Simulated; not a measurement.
# Density of states of AlN by PBE, PBEsol and LDA

AlN (space group P6₃mc, No. 186); a = 3.113 Å and c = 4.981 Å. The same cell was run with PBE, PBEsol and LDA. Each set counts from its own valence-band top. Curves are smoothed (Gaussian, σ = 0.1 eV).

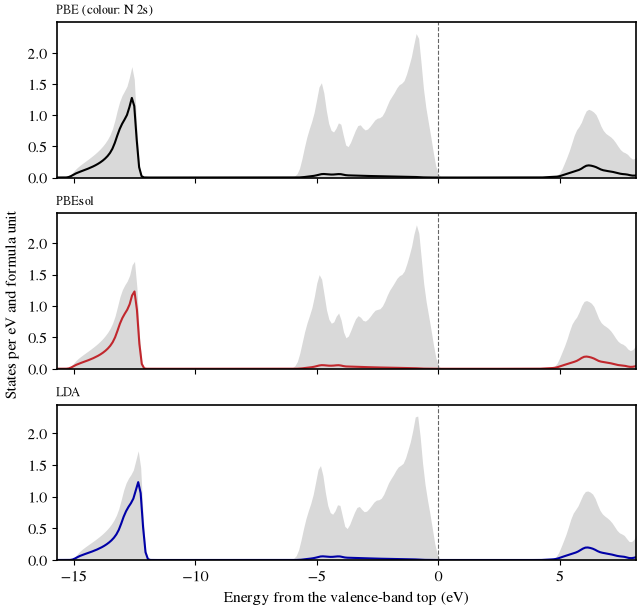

Means are taken over the group of filled bands that holds most of a shell.

| level | gap (eV) | mean energy of filled N 2s (eV) | mean energy of filled N 2p (eV) |
| --- | --- | --- | --- |
| PBE | 4.21 | −13.12 | −2.35 |
| PBEsol | 4.13 | −13.06 | −2.38 |
| LDA | 4.24 | −12.89 | −2.37 |

LDA gives the widest gap, 4.24 eV, and PBEsol the narrowest, 4.13 eV. Counted from the valence-band top, the filled N 2s states lie at −12.89 eV on average with LDA and at −13.12 eV with PBE.

Unless a measurement is named, the values are calculated.

Run times and hardware (SCF, bands and DOS, AlN, 4 atoms, k-mesh 12×12×6, cutoff 420 eV, dense mesh 18×18×10), all on 2 threads of Arm Neoverse V1, shared host:

| level | wall time |
| --- | --- |
| PBE | 12 s |
| PBEsol | 12 s |
| LDA | 12 s |
